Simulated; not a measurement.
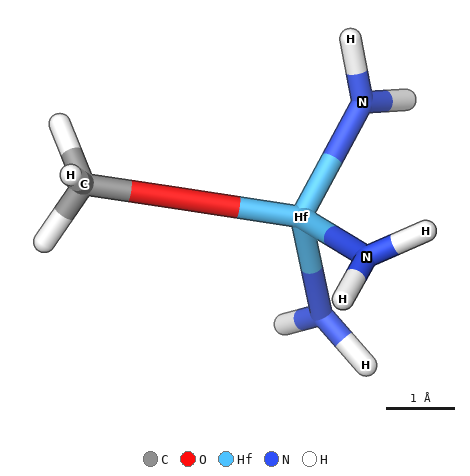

The structure as given in the input (stick view, seen at a tilt). Sticks mark near contacts. Bond lengths as drawn: C–H 1.10 Å, C–O 1.38 Å, Hf–N 2.05 Å, Hf–O 1.93 Å and H–N 1.01 Å.

CH$_{9}$HfN$_{3}$O: molecular dynamics (part 1 of 4)

System: CH$_{9}$HfN$_{3}$O.
Method: RKS r2SCAN-rvv10/def2-SVP.

The geometry comes from this level: PBE0-D4/def2-TZVP.

## Input file
```yaml
crystal:
  periodic: [false, false, false]
  atoms:
    - {symbol: C, position_ang: [-0.641709, -1.897461, 1.885434]}
    - {symbol: O, position_ang: [-0.321661, -0.940969, 0.937168]}
    - {symbol: Hf, position_ang: [0.130309, 0.388710, -0.385395]}
    - {symbol: N, position_ang: [0.946708, -0.459769, -2.061227]}
    - {symbol: N, position_ang: [1.492737, 1.737317, 0.335480]}
    - {symbol: N, position_ang: [-1.517464, 1.448351, -0.982907]}
    - {symbol: H, position_ang: [-0.098874, -2.831331, 1.697589]}
    - {symbol: H, position_ang: [-1.715106, -2.120187, 1.869275]}
    - {symbol: H, position_ang: [-0.382425, -1.551298, 2.892847]}
    - {symbol: H, position_ang: [1.779952, -0.127293, -2.524825]}
    - {symbol: H, position_ang: [0.661240, -1.326289, -2.494991]}
    - {symbol: H, position_ang: [2.278424, 1.532981, 0.936724]}
    - {symbol: H, position_ang: [1.417619, 2.739226, 0.233992]}
    - {symbol: H, position_ang: [-1.750377, 1.652451, -1.944098]}
    - {symbol: H, position_ang: [-2.279375, 1.755551, -0.395055]}
basis:
  gaussian: {orbitals: def2-SVP}
hamiltonian: {xc: {name: r2SCAN}, dispersion: rvv10}
md: {timestep: 0.5 fs, n_steps: 50, ensemble: nve, temperature: 1000, initial_velocities: maxwell_boltzmann, seed: 855}
```

Machine: 4 threads of Arm Neoverse V2, 23 GiB of memory available, shared host.

Run as:
```bash
dft run in.yaml --threads 4 --pin off --events-out ev --progress --plain --max-ram 11315MiB
```

## Log
```
Functional definition: r2SCAN+rVV10
  name "r2SCAN+rVV10"
  cite "Furness, Kaplan, Ning, Perdew & Sun, J. Phys. Chem. Lett. 11, 8208 (2020) doi:10.1021/acs.jpclett.0c02405"
  cite "Furness, Kaplan, Ning, Perdew & Sun, J. Phys. Chem. Lett. 11, 9248 (2020) doi:10.1021/acs.jpclett.0c03077"
  cite "Vydrov & Van Voorhis, J. Chem. Phys. 133, 244103 (2010) doi:10.1063/1.3521275"
  cite "Sabatini, Gorni & de Gironcoli, Phys. Rev. B 87, 041108(R) (2013) doi:10.1103/PhysRevB.87.041108"
  cite "Ning et al., Phys. Rev. B 106, 075422 (2022) doi:10.1103/PhysRevB.106.075422"
  parent "r2scan"
  parameter k0 = 0.174
  parameter k1 = 0.065
  parameter a1 = 4.9479
  exchange = r2scan_x(k0 = k0, k1 = k1, a1 = a1)
  correlation = r2scan_c + rvv10(11.95, 0.0093)
1653 factors; their error is unknown
mean field evaluation 1: about -8974.2403 eV, gradient 1.1e2 eV
mean field evaluation 2: about -8871.7711 eV, gradient 2.3e2 eV
mean field evaluation 4: about -8999.9268 eV, gradient 1.6e1 eV
mean field evaluation 8: about -9000.4758 eV, gradient 3.3e-1 eV
mean field evaluation 16: about -9000.3735 eV, gradient 3.4e-4 eV
mean field -9000.37349576 eV, -330.7576252970 hartree, gradient 3.3e-5 eV, S^2 0.000000; 0 other end points of the search recorded, 0 dependent functions left out
the calculation of the forces begins
reference -9000.37352885 eV, -330.7576265131 hartree; 28, 28 occupied and 119, 119 virtual orbitals, 1653 factors
md step     0: t =     0.00 fs  T =  1000.0 K  F+E_penalty+E_count = -9000.37349576 eV  E_kin = 1.680380 eV  conserved = -8998.69311578 eV  (30 SCF iters)
these checks for a lower state are left out or cut short: starts, cluster_reference, orbital_swaps, neighbouring_geometries, increment
1653 factors; their error is unknown
mean field -9000.35160087 eV, -330.7568206745 hartree, gradient 1.4e-5 eV, S^2 0.000000; 0 other end points of the search recorded, 0 dependent functions left out
the calculation of the forces begins
reference -9000.35163393 eV, -330.7568218897 hartree; 28, 28 occupied and 119, 119 virtual orbitals, 1653 factors
md step     1: t =     0.50 fs  T =   987.6 K  F+E_penalty+E_count = -9000.35160087 eV  E_kin = 1.659528 eV  conserved = -8998.69207241 eV  (32 SCF iters)
[... from here on the SCF iterations and repeated set-up lines of each step are left out, up to the last step ...]
md step     2: t =     1.00 fs  T =   935.0 K  F+E_penalty+E_count = -9000.26096601 eV  E_kin = 1.571139 eV  conserved = -8998.68982670 eV  (32 SCF iters)
md step     3: t =     1.50 fs  T =   861.3 K  F+E_penalty+E_count = -9000.13478509 eV  E_kin = 1.447319 eV  conserved = -8998.68746657 eV  (32 SCF iters)
md step     4: t =     2.00 fs  T =   787.4 K  F+E_penalty+E_count = -9000.00898800 eV  E_kin = 1.323119 eV  conserved = -8998.68586912 eV  (32 SCF iters)
md step     5: t =     2.50 fs  T =   728.0 K  F+E_penalty+E_count = -8999.90858297 eV  E_kin = 1.223259 eV  conserved = -8998.68532384 eV  (32 SCF iters)
md step     6: t =     3.00 fs  T =   688.7 K  F+E_penalty+E_count = -8999.84274682 eV  E_kin = 1.157210 eV  conserved = -8998.68553649 eV  (32 SCF iters)
md step     7: t =     3.50 fs  T =   668.1 K  F+E_penalty+E_count = -8999.80864511 eV  E_kin = 1.122593 eV  conserved = -8998.68605180 eV  (32 SCF iters)
md step     8: t =     4.00 fs  T =   661.4 K  F+E_penalty+E_count = -8999.79806354 eV  E_kin = 1.111421 eV  conserved = -8998.68664209 eV  (32 SCF iters)
md step     9: t =     4.50 fs  T =   662.9 K  F+E_penalty+E_count = -8999.80119249 eV  E_kin = 1.113866 eV  conserved = -8998.68732673 eV  (31 SCF iters)
md step    10: t =     5.00 fs  T =   665.8 K  F+E_penalty+E_count = -8999.80699064 eV  E_kin = 1.118862 eV  conserved = -8998.68812825 eV  (32 SCF iters)
md step    11: t =     5.50 fs  T =   663.3 K  F+E_penalty+E_count = -8999.80346777 eV  E_kin = 1.114634 eV  conserved = -8998.68883389 eV  (31 SCF iters)
md step    12: t =     6.00 fs  T =   650.0 K  F+E_penalty+E_count = -8999.78122548 eV  E_kin = 1.092247 eV  conserved = -8998.68897840 eV  (32 SCF iters)
md step    13: t =     6.50 fs  T =   626.1 K  F+E_penalty+E_count = -8999.74022593 eV  E_kin = 1.052039 eV  conserved = -8998.68818702 eV  (32 SCF iters)
md step    14: t =     7.00 fs  T =   599.7 K  F+E_penalty+E_count = -8999.69451258 eV  E_kin = 1.007767 eV  conserved = -8998.68674583 eV  (31 SCF iters)
md step    15: t =     7.50 fs  T =   584.0 K  F+E_penalty+E_count = -8999.66707813 eV  E_kin = 0.981395 eV  conserved = -8998.68568352 eV  (31 SCF iters)
md step    16: t =     8.00 fs  T =   588.4 K  F+E_penalty+E_count = -8999.67460107 eV  E_kin = 0.988743 eV  conserved = -8998.68585799 eV  (32 SCF iters)
md step    17: t =     8.50 fs  T =   611.8 K  F+E_penalty+E_count = -8999.71508497 eV  E_kin = 1.028030 eV  conserved = -8998.68705503 eV  (32 SCF iters)
md step    18: t =     9.00 fs  T =   644.1 K  F+E_penalty+E_count = -8999.77064647 eV  E_kin = 1.082267 eV  conserved = -8998.68837934 eV  (31 SCF iters)
md step    19: t =     9.50 fs  T =   673.3 K  F+E_penalty+E_count = -8999.82051476 eV  E_kin = 1.131342 eV  conserved = -8998.68917312 eV  (31 SCF iters)
md step    20: t =    10.00 fs  T =   691.6 K  F+E_penalty+E_count = -8999.85143902 eV  E_kin = 1.162160 eV  conserved = -8998.68927915 eV  (32 SCF iters)
md step    21: t =    10.50 fs  T =   697.3 K  F+E_penalty+E_count = -8999.86067614 eV  E_kin = 1.171784 eV  conserved = -8998.68889217 eV  (31 SCF iters)
md step    22: t =    11.00 fs  T =   693.1 K  F+E_penalty+E_count = -8999.85309347 eV  E_kin = 1.164662 eV  conserved = -8998.68843188 eV  (32 SCF iters)
md step    23: t =    11.50 fs  T =   682.3 K  F+E_penalty+E_count = -8999.83481177 eV  E_kin = 1.146549 eV  conserved = -8998.68826301 eV  (32 SCF iters)
md step    24: t =    12.00 fs  T =   666.2 K  F+E_penalty+E_count = -8999.80783305 eV  E_kin = 1.119468 eV  conserved = -8998.68836487 eV  (32 SCF iters)
md step    25: t =    12.50 fs  T =   643.8 K  F+E_penalty+E_count = -8999.77022235 eV  E_kin = 1.081816 eV  conserved = -8998.68840683 eV  (32 SCF iters)
md step    26: t =    13.00 fs  T =   614.5 K  F+E_penalty+E_count = -8999.72080479 eV  E_kin = 1.032655 eV  conserved = -8998.68815026 eV  (32 SCF iters)
md step    27: t =    13.50 fs  T =   580.3 K  F+E_penalty+E_count = -8999.66275758 eV  E_kin = 0.975080 eV  conserved = -8998.68767712 eV  (32 SCF iters)
md step    28: t =    14.00 fs  T =   544.8 K  F+E_penalty+E_count = -8999.60269661 eV  E_kin = 0.915433 eV  conserved = -8998.68726396 eV  (31 SCF iters)
md step    29: t =    14.50 fs  T =   511.6 K  F+E_penalty+E_count = -8999.54684323 eV  E_kin = 0.859724 eV  conserved = -8998.68711922 eV  (31 SCF iters)
md step    30: t =    15.00 fs  T =   482.6 K  F+E_penalty+E_count = -8999.49809272 eV  E_kin = 0.810902 eV  conserved = -8998.68719111 eV  (32 SCF iters)
md step    31: t =    15.50 fs  T =   458.0 K  F+E_penalty+E_count = -8999.45684213 eV  E_kin = 0.769686 eV  conserved = -8998.68715599 eV  (32 SCF iters)
md step    32: t =    16.00 fs  T =   439.7 K  F+E_penalty+E_count = -8999.42557944 eV  E_kin = 0.738894 eV  conserved = -8998.68668536 eV  (32 SCF iters)
md step    33: t =    16.50 fs  T =   432.7 K  F+E_penalty+E_count = -8999.41303239 eV  E_kin = 0.727077 eV  conserved = -8998.68595572 eV  (33 SCF iters)
md step    34: t =    17.00 fs  T =   443.3 K  F+E_penalty+E_count = -8999.43071682 eV  E_kin = 0.744861 eV  conserved = -8998.68585592 eV  (33 SCF iters)
md step    35: t =    17.50 fs  T =   471.8 K  F+E_penalty+E_count = -8999.47990809 eV  E_kin = 0.792729 eV  conserved = -8998.68717920 eV  (32 SCF iters)
md step    36: t =    18.00 fs  T =   506.8 K  F+E_penalty+E_count = -8999.54097138 eV  E_kin = 0.851545 eV  conserved = -8998.68942664 eV  (31 SCF iters)
md step    37: t =    18.50 fs  T =   529.8 K  F+E_penalty+E_count = -8999.58116740 eV  E_kin = 0.890211 eV  conserved = -8998.69095609 eV  (32 SCF iters)
md step    38: t =    19.00 fs  T =   528.4 K  F+E_penalty+E_count = -8999.57841358 eV  E_kin = 0.887908 eV  conserved = -8998.69050589 eV  (32 SCF iters)
md step    39: t =    19.50 fs  T =   506.6 K  F+E_penalty+E_count = -8999.53962959 eV  E_kin = 0.851313 eV  conserved = -8998.68831643 eV  (32 SCF iters)
md step    40: t =    20.00 fs  T =   482.8 K  F+E_penalty+E_count = -8999.49725881 eV  E_kin = 0.811347 eV  conserved = -8998.68591156 eV  (31 SCF iters)
md step    41: t =    20.50 fs  T =   477.3 K  F+E_penalty+E_count = -8999.48691101 eV  E_kin = 0.802032 eV  conserved = -8998.68487854 eV  (32 SCF iters)
md step    42: t =    21.00 fs  T =   498.9 K  F+E_penalty+E_count = -8999.52394432 eV  E_kin = 0.838284 eV  conserved = -8998.68566013 eV  (31 SCF iters)
md step    43: t =    21.50 fs  T =   541.0 K  F+E_penalty+E_count = -8999.59651402 eV  E_kin = 0.909087 eV  conserved = -8998.68742661 eV  (32 SCF iters)
md step    44: t =    22.00 fs  T =   588.1 K  F+E_penalty+E_count = -8999.67722956 eV  E_kin = 0.988227 eV  conserved = -8998.68900288 eV  (32 SCF iters)
md step    45: t =    22.50 fs  T =   625.3 K  F+E_penalty+E_count = -8999.74054562 eV  E_kin = 1.050795 eV  conserved = -8998.68975050 eV  (31 SCF iters)
md step    46: t =    23.00 fs  T =   644.6 K  F+E_penalty+E_count = -8999.77295221 eV  E_kin = 1.083236 eV  conserved = -8998.68971596 eV  (32 SCF iters)
md step    47: t =    23.50 fs  T =   645.0 K  F+E_penalty+E_count = -8999.77307970 eV  E_kin = 1.083784 eV  conserved = -8998.68929550 eV  (32 SCF iters)
md step    48: t =    24.00 fs  T =   629.2 K  F+E_penalty+E_count = -8999.74622975 eV  E_kin = 1.057367 eV  conserved = -8998.68886258 eV  (32 SCF iters)
md step    49: t =    24.50 fs  T =   601.3 K  F+E_penalty+E_count = -8999.69894298 eV  E_kin = 1.010410 eV  conserved = -8998.68853252 eV  (32 SCF iters)
these checks for a lower state are left out or cut short: starts, cluster_reference, orbital_swaps, neighbouring_geometries, increment
1653 factors; their error is unknown
mean field -8999.63724765 eV, -330.7305686777 hartree, gradient 1.6e-5 eV, S^2 0.000000; 0 other end points of the search recorded, 0 dependent functions left out
the calculation of the forces begins
reference -8999.63727879 eV, -330.7305698223 hartree; 28, 28 occupied and 119, 119 virtual orbitals, 1653 factors
1653 factors; their error is unknown
mean field evaluation 416: about -8999.6372 eV, gradient 1.8e-5 eV
mean field -8999.63724765 eV, -330.7305686777 hartree, gradient 1.8e-5 eV, S^2 0.000000; 1 other end points of the search recorded, 0 dependent functions left out
the calculation of the forces begins
reference -8999.63727879 eV, -330.7305698223 hartree; 28, 28 occupied and 119, 119 virtual orbitals, 1653 factors
md step    50: t =    25.00 fs  T =   564.8 K  F+E_penalty+E_count = -8999.63724765 eV  E_kin = 0.949142 eV  conserved = -8998.68810572 eV  (33 SCF iters)
```

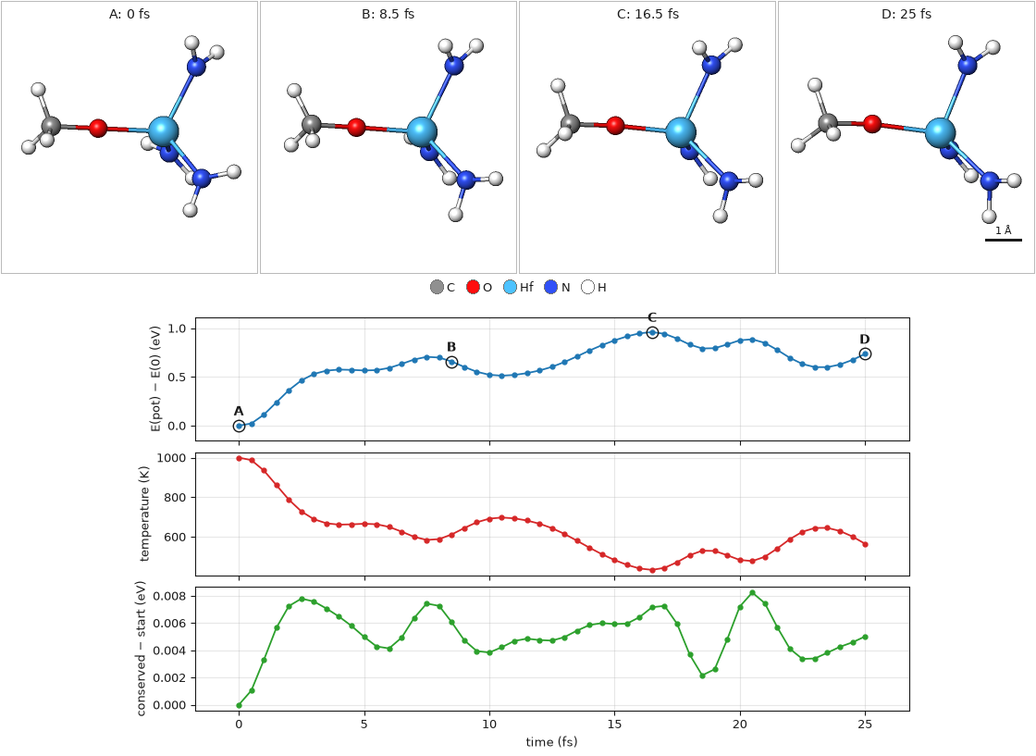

Frames of the molecular dynamics (ball-and-stick, seen at a tilt) above the curves, on which the letters mark them. The trajectory kept here has 51 frames over 25 fs. The temperature starts at 1000 K, ranges from 433 to 1000 K and averages 538 K over the second half. The potential energy ends 0.736 eV above its first value. The conserved quantity stays within 0.0082 eV. After an unweighted best fit of the last frame on the first, the root-mean-square displacement is 0.34 Å, and H12 has moved furthest (0.83 Å).

```
Total energy: -8999.63727879 eV, -330.7305698223 hartree
Atom 0 at    -0.783452    -1.910056     1.861728 Å, force    -0.520111    -0.811901    -0.207790 eV/Å
Atom 1 at    -0.468831    -1.097307     0.773515 Å, force     0.594770    -0.091474     0.245604 eV/Å
Atom 2 at     0.153387     0.396979    -0.332987 Å, force     0.543205     0.989722    -1.068277 eV/Å
Atom 3 at     0.887923    -0.334427    -2.068058 Å, force     2.072122     0.241858    -1.383842 eV/Å
Atom 4 at     1.625157     1.888681     0.056443 Å, force    -0.014001     0.158646     0.623047 eV/Å
Atom 5 at    -1.564335     1.238911    -1.077340 Å, force     0.086026     0.190465     0.242491 eV/Å
Atom 6 at    -0.251397    -2.976683     1.856213 Å, force    -0.480612     2.151345     0.132168 eV/Å
Atom 7 at    -1.883466    -2.179590     1.711306 Å, force     0.854131     0.260322     0.851188 eV/Å
Atom 8 at    -0.590001    -1.288322     2.810161 Å, force    -0.368229    -1.333622    -0.705551 eV/Å
Atom 9 at     1.768022    -0.111265    -2.647243 Å, force    -1.714261    -0.202453     1.341029 eV/Å
Atom 10 at     0.378213    -1.002784    -2.636728 Å, force    -0.225157    -0.337600    -0.008710 eV/Å
Atom 11 at     2.628582     1.639647     0.005453 Å, force    -0.465420    -0.051636     0.047817 eV/Å
Atom 12 at     1.639700     2.863578     0.435993 Å, force    -0.286288    -0.991221    -0.481765 eV/Å
Atom 13 at    -1.874077     1.675561    -1.948276 Å, force     0.367899    -0.159570     0.097726 eV/Å
Atom 14 at    -2.337916     1.336264    -0.430665 Å, force    -0.444074    -0.012881     0.274864 eV/Å
Dipole moment:     0.020569     0.023288     0.094980 e Å
```

## Trajectory as extended XYZ (Å, eV, eV/Å), 51 frames, from step=0 to step=50
```
15
Properties=species:S:1:pos:R:3:forces:R:3 step=0 time_fs=0.0 energy=-9000.37350 temperature=1000.0
C    -0.6417   -1.8975    1.8854    0.0537   0.1622  -0.1629
O    -0.3217   -0.9410    0.9372   -0.0529  -0.1553   0.1543
Hf    0.1303    0.3887   -0.3854    0.0564   0.1668  -0.1679
N     0.9467   -0.4598   -2.0612   -0.1872   0.2208   0.3182
N     1.4927    1.7373    0.3355   -0.2660  -0.2693  -0.2024
N    -1.5175    1.4484   -0.9829    0.3779  -0.1768   0.1105
H    -0.0989   -2.8313    1.6976    0.1442  -0.2968  -0.0226
H    -1.7151   -2.1202    1.8693   -0.3161  -0.0941   0.0262
H    -0.3824   -1.5513    2.8928    0.0638   0.0678   0.3193
H     1.7800   -0.1273   -2.5248    0.3436   0.0813  -0.2374
H     0.6612   -1.3263   -2.4950   -0.0815  -0.3604  -0.2183
H     2.2784    1.5330    0.9367    0.3424  -0.0346   0.2549
H     1.4176    2.7392    0.2340    0.0274   0.4248  -0.0008
H    -1.7504    1.6525   -1.9441   -0.1594   0.1142  -0.3773
H    -2.2794    1.7556   -0.3951   -0.3463   0.1494   0.2059
15
Properties=species:S:1:pos:R:3:forces:R:3 step=1 time_fs=0.5 energy=-9000.35160 temperature=987.6
C    -0.6471   -1.8927    1.8840    0.4330  -0.4602  -0.1255
O    -0.3232   -0.9444    0.9339   -0.1285  -0.0816   0.0616
Hf    0.1306    0.3882   -0.3841    0.0814   0.3161  -0.1801
N     0.9455   -0.4546   -2.0597   -0.8611  -0.3268   0.4781
N     1.4966    1.7440    0.3297   -0.2194  -0.5964  -0.1353
N    -1.5172    1.4440   -0.9878   -0.5143   0.1992   0.6062
H    -0.0951   -2.8452    1.6789   -0.1544   0.3049   0.2285
H    -1.7214   -2.1421    1.8556   -0.1201   0.0836   0.1333
H    -0.3662   -1.5269    2.8902   -0.1446  -0.1916   0.0518
H     1.7671   -0.1403   -2.5215    1.0231   0.3934  -0.5823
H     0.6541   -1.3210   -2.5031   -0.0645  -0.1512  -0.0626
H     2.2924    1.5324    0.9175    0.2972  -0.0668   0.2205
H     1.4319    2.7421    0.2445   -0.0319   0.7061  -0.0518
H    -1.7652    1.6604   -1.9470   -0.1029   0.0676  -0.1962
H    -2.2964    1.7541   -0.3782    0.5068  -0.1963  -0.4460
15
Properties=species:S:1:pos:R:3:forces:R:3 step=2 time_fs=1.0 energy=-9000.26097 temperature=935.0
C    -0.6524   -1.8881    1.8825    0.7366  -0.9824  -0.0878
O    -0.3248   -0.9478    0.9306   -0.2012  -0.0103  -0.0277
Hf    0.1310    0.3876   -0.3828    0.1044   0.4666  -0.1924
N     0.9441   -0.4495   -2.0581   -1.4595  -0.8261   0.5916
N     1.5004    1.7506    0.3240   -0.1381  -0.8446  -0.0544
N    -1.5171    1.4397   -0.9926   -1.2355   0.5059   0.9376
H    -0.0917   -2.8584    1.6608   -0.3935   0.7986   0.4595
H    -1.7281   -2.1639    1.8423    0.0888   0.2661   0.2377
H    -0.3503   -1.5030    2.8877   -0.3524  -0.4454  -0.1972
H     1.7567   -0.1523   -2.5196    1.6206   0.6526  -0.8867
H     0.6468   -1.3161   -2.5114   -0.0412   0.0617   0.0977
H     2.3071    1.5317    0.8988    0.2071  -0.0840   0.1558
H     1.4460    2.7467    0.2549   -0.0800   0.8941  -0.0851
H    -1.7804    1.6685   -1.9503   -0.0297   0.0073   0.0178
H    -2.3121    1.7521   -0.3624    1.1738  -0.4600  -0.9663
```

The run behind this (15 atoms in its input) needed 5.8 min (wall time) on 4 threads of Arm Neoverse V2. The machine was shared, and the program was a development build.
